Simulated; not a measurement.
# Band extrema and thermoelectric coefficients of BaTiO3, part 2 of 3

Wanted: the gap, valleys, effective masses and constant-relaxation-time transport of BaTiO3.

DFT PBEsol, scalar-relativistic, plane waves, PAW; PAW set soft_1.

So far, gap on the ground-state mesh (eV): step 2 (a first look on a coarse mesh) 1.75; step 3 (relaxing cell and atoms, k-mesh 6×6×6, smearing width 0.02 eV) 1.82. The relaxed cell has a = 3.970 Å (conventional setting).

### 5. Bands over the whole zone

A mesh of 12×12×12 points at fixed density shows where the extrema lie and feeds the interpolation.

input.yaml reads:

```yaml
crystal:
  lattice:
    - [3.9699304381, 0.0, 0.0]
    - [0.0, 3.9699304381, 0.0]
    - [0.0, 0.0, 3.9699304381]
  atoms:
    - { symbol: Ba, position: [0.5, 0.5, 0.5] }
    - { symbol: Ti, position: [0.0, 0.0, 0.0] }
    - { symbol: O, position: [0.5, 0.0, 0.0] }
    - { symbol: O, position: [0.0, 0.5, 0.0] }
    - { symbol: O, position: [0.0, 0.0, 0.5] }
kpoints:
  mp_grid: { grid: [6, 6, 6] }
  band_path:
    path:
      - [[0.0, 0.0, 0.0], [0.0, 0.5, 0.0], [0.5, 0.5, 0.0], [0.0, 0.0, 0.0], [0.5, 0.5, 0.5], [0.0, 0.5, 0.0]]
      - [[0.5, 0.5, 0.5], [0.5, 0.5, 0.0]]
    npoints: 8
hamiltonian:
  xc: pbesol
  pseudopotentials: { kind: paw, paw: { folder: soft_1 }, xc_functional: pbe }
scf:
  occupations: { method: gaussian, width: 0.01 }
  n_extra_bands: 11
output:
  eigenvalues: true
  boltztrap: { nscf_kmesh: [12, 12, 12] }
basis:
  ecutwfc: 600.0
checkpoint:
  read: start.run
  write: ck
  compress: false
  write_wavefunctions: false
  write_every: 100000
```

Run with:

```bash
$ dft run input.yaml --threads 4 --pin off --max-ram 10240MiB --backend cpu --events-out ev --progress --plain --runs-dir out
```

Numbers of over 12 decimals in the logs are rounded to 6 here.

The log of the run:

```text
Warning: checkpoint.read: basis.xc_grid differs: saved 2, current 1 (points along each axis for each point of the dense box; where the key is left out runs that use forces, runs that use the stress, dielectric runs by a finite field, finite-displacement phonons, runs of phonons.displacement_patterns under a GGA or a meta-GGA, phonons by method: dfpt, dielectric runs by the response, runs on support functions, runs on [...]
[...]
Crystal: 5 atoms, lattice volume = 62.567 Å³
Basis set: ecut = 600 eV, 2103 PW (Γ)
Bands: 31, of which v1, the nominal top of the filled ones, is band 20 counted from 1 (19 counted from 0)
Symmetry: 48 space group operations
[...]
k-points: 20 of 216
[...]
SCF iter   1: F=—  HF=-10027.637863 eV  |F-HF|=—  |Δ(HF+E_count)|=         —  Δρ=3.39e-6  dr2=1.79e-9  ethr=1.95e-7  ⟨swp⟩=3.9  Hψ=4721  notcnv=0
eigensolver tolerance schedule: the retry pair's looser diagonalisation over-reported the residual by 43501.18 of it (diagonalisation noise at an unbounded share of the residual, at the tolerance the schedule requests for it); recorded, not acted on — ethr = c·dr2/N_el stays at c = 1.0e-1
[...]
SCF iter   6: F=-10027.637863 eV  HF=-10027.637863 eV  |F-HF|=1.82e-12  |Δ(HF+E_count)|=  3.64e-12  Δρ=6.42e-9  dr2=3.01e-14  ethr=1.00e-12  ⟨swp⟩=1.1  Hψ=1367  notcnv=0
SCF 1 converged in 6 iterations: F = -10027.637863 eV  dr2 = 3.01e-14
[...]
NSCF: frozen V_eff on 50 k-points
[...]
SCF converged after 6 iterations
Free energy (F): -10027.637863 eV
[...]
Internal energy: -10027.637863 eV  (E = F + TS)
E sigma→0 (E₀):  -10027.637863 eV
Fermi energy:    11.383162 eV
[...]
--- Band table (eV; the first three rows and the last of 20) ---
  k-point 0: bands = [... 16 lower, 9.3064, 10.4027, 10.4027, 10.4027, 12.2930, 12.2930, 12.2930, 14.6537, ... 7 higher]
  k-point 1: bands = [... 16 lower, 9.0753, 9.7511, 10.2081, 10.2081, 12.3273, 12.8419, 12.8419, 14.6564, ... 7 higher]
  k-point 2: bands = [... 16 lower, 8.6992, 8.8618, 9.9229, 9.9229, 12.3979, 13.7326, 13.7326, 14.6597, ... 7 higher]
  k-point 19: bands = [... 16 lower, 8.1427, 10.4733, 10.4733, 10.4733, 14.8541, 14.8541, 14.8541, 17.3421, ... 7 higher]
```

It took 7.5 s on 4 threads of Arm Neoverse N1, shared host; peak memory 0.43 GiB.

This step gave:

```yaml
free_energy: -10027.6379 eV
```

Electronic bands along the path, in eV, zero at the Fermi level of the run; v1 is the highest filled band, c1 the lowest empty one:

```
    point     v4     v3     v2     v1    c1    c2    c3    c4
        Γ  -2.08  -0.98  -0.98  -0.98  0.91  0.91  0.91  3.27
        X  -2.77  -2.77  -1.58  -1.58  1.05  2.75  2.75  3.28
        M  -2.61  -1.73  -1.73  -0.96  2.78  2.78  3.20  4.15
        Γ  -2.08  -0.98  -0.98  -0.98  0.91  0.91  0.91  3.27
        R  -3.24  -0.91  -0.91  -0.91  3.47  3.47  3.47  5.96
        X  -2.77  -2.77  -1.58  -1.58  1.05  2.75  2.75  3.28
jump to R  -3.24  -0.91  -0.91  -0.91  3.47  3.47  3.47  5.96
        M  -2.61  -1.73  -1.73  -0.96  2.78  2.78  3.20  4.15
```

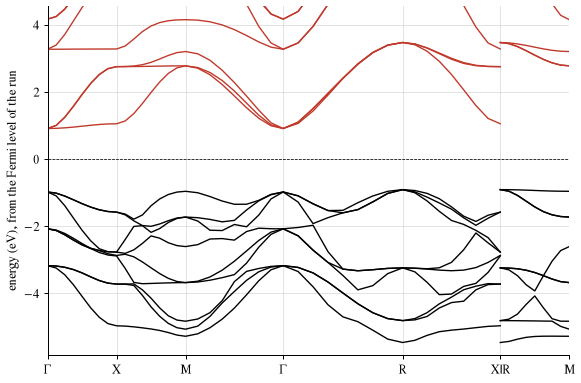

Electronic bands along the path; lines of filled and empty bands in two colours.

On this path the gap is indirect, 1.82 eV, with the valence top at R and the conduction bottom at Γ. The least direct gap is 1.89 eV.

### 6. Effective masses

The curvature is taken from levels at small steps around each extremum, in 13 directions and at two step lengths.

input.yaml, the sections that differ from step 5:

```yaml
kpoints:
  mp_grid: { grid: [6, 6, 6] }
output:
  eigenvalues: true
  eigenstates:
    kpoints:
      - [0.0, 0.0, 0.0]
      - [0.005054672, 0.0, 0.0]
      - [0.0, 0.005054672, 0.0]
      - [0.0, 0.0, 0.005054672]
      - [0.003574193, 0.003574193, 0.0]
      - [0.003574193, -0.003574193, 0.0]
      - [0.003574193, 0.0, 0.003574193]
      - [0.003574193, 0.0, -0.003574193]
      [... 151 more points cut here ...]
# crystal, hamiltonian, scf, basis, checkpoint: as in step 5
```

The log of the run:

```text
[...]
Crystal: 5 atoms, lattice volume = 62.567 Å³
Basis set: ecut = 600 eV, 2103 PW (Γ)
Bands: 31, of which v1, the nominal top of the filled ones, is band 20 counted from 1 (19 counted from 0)
Symmetry: 48 space group operations
[...]
k-points: 20 of 216
[...]
SCF iter   6: F=-10027.637863 eV  HF=-10027.637863 eV  |F-HF|=1.82e-12  |Δ(HF+E_count)|=  3.64e-12  Δρ=6.42e-9  dr2=3.01e-14  ethr=1.00e-12  ⟨swp⟩=1.1  Hψ=1367  notcnv=0
SCF 1 converged in 6 iterations: F = -10027.637863 eV  dr2 = 3.01e-14
[...]
SCF converged after 6 iterations
Free energy (F): -10027.637863 eV
[...]
Internal energy: -10027.637863 eV  (E = F + TS)
E sigma→0 (E₀):  -10027.637863 eV
Fermi energy:    11.383162 eV
[...]
--- Band table (eV; the first three rows and the last of 20) ---
  k-point 0: bands = [... 16 lower, 9.3064, 10.4027, 10.4027, 10.4027, 12.2930, 12.2930, 12.2930, 14.6537, ... 7 higher]
  k-point 1: bands = [... 16 lower, 9.0753, 9.7511, 10.2081, 10.2081, 12.3273, 12.8419, 12.8419, 14.6564, ... 7 higher]
  k-point 2: bands = [... 16 lower, 8.6992, 8.8618, 9.9229, 9.9229, 12.3979, 13.7326, 13.7326, 14.6597, ... 7 higher]
  k-point 19: bands = [... 16 lower, 8.1427, 10.4733, 10.4733, 10.4733, 14.8541, 14.8541, 14.8541, 17.3421, ... 7 higher]
```

It took 10 s on 4 threads; peak memory 0.52 GiB.

This step gave:

```
gap                             : 1.820 eV
least direct gap at the extrema : 1.890 eV
```

Principal masses from central differences at 0.008 and 0.03 1/Å; none where several bands meet, where no mass tensor could be fitted or where the gap at the point is too small for a parabola. Band extrema:

```
      band  point    k1    k2    k3  valleys in the zone  degeneracy  E - E_VBM (eV)  direct gap there (eV)  m1 (m_e)  m2 (m_e)  m3 (m_e)  DOS mass of one valley (m_e)  conductivity mass (m_e)  non-parabolicity (1/eV)
conduction      Γ     0     0     0                    1           3            1.82                   1.89         -         -         -                             -                        -                        -
   valence      R  -0.5  -0.5  -0.5                    1           3               0                  4.381         -         -         -                             -                        -                        -
   valence      Γ     0     0     0                    1           3         -0.0706                   1.89         -         -         -                             -                        -                        -
```

Cartesian directions of the cell. Directional masses, by row:

```
      band  point  branch from the edge  offset from the edge (eV)  m along 100 (m_e)  m along 010 (m_e)  m along 001 (m_e)  m along 110 (m_e)  m along 101 (m_e)  m along 011 (m_e)  m along 111 (m_e)
conduction      Γ                     1                          0               7.14               7.14               7.14              0.877              0.877              0.877              0.679
conduction      Γ                     2                          0              0.389              0.389              0.389              0.638              0.638              0.638              0.525
conduction      Γ                     3                          0              0.389              0.389              0.389              0.389              0.389              0.389              0.525
   valence      R                     1                          0               19.8               19.8               19.8               2.84               2.84               2.84               2.21
   valence      R                     2                          0              0.779              0.779              0.779               1.02               1.02               1.02              0.923
   valence      R                     3                          0              0.779              0.779              0.779              0.779              0.779              0.779              0.923
   valence      Γ                     1                          0               1.03               1.03               1.03               1.02               1.02               1.02               0.88
   valence      Γ                     2                          0               1.03               1.03               1.03              0.823              0.823              0.823               0.88
   valence      Γ                     3                          0              0.307              0.307              0.307              0.332              0.332              0.332              0.341
```

Band alignment, in eV, zero at the valence-band maximum:

```
              energy (eV)
conduction Γ         1.82
conduction Γ         1.82
conduction Γ         1.82
   valence R         0.00
   valence R         0.00
   valence R         0.00
   valence Γ        -0.07
   valence Γ        -0.07
   valence Γ        -0.07
```

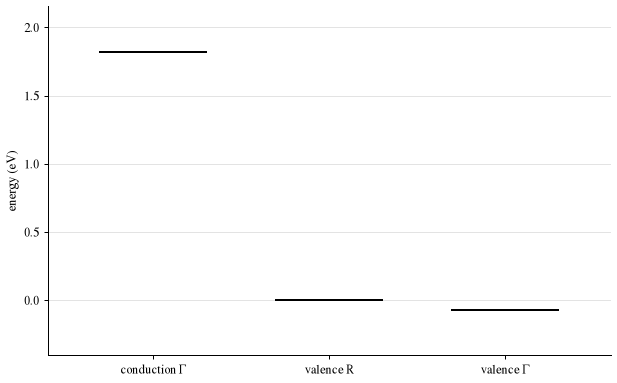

Band alignment.

The refined gap is 1.820 eV, within a few meV of the value on the ground-state mesh. The valence top is threefold here, which spin–orbit coupling would split.

(Continued in part 3 of 3.)

[Launcher and loader lines and one remark on files are left out of these logs.]

[Logs are printed without paths, hosts, clocks, repeated set-up lines and the standing remarks that a program may print on its own settings, such as how far it seeks lower states.]

[Hosts, paths, dates, database ids (printed as entryN), source tags and the programs' standing remarks are cut or masked in the printed files.]
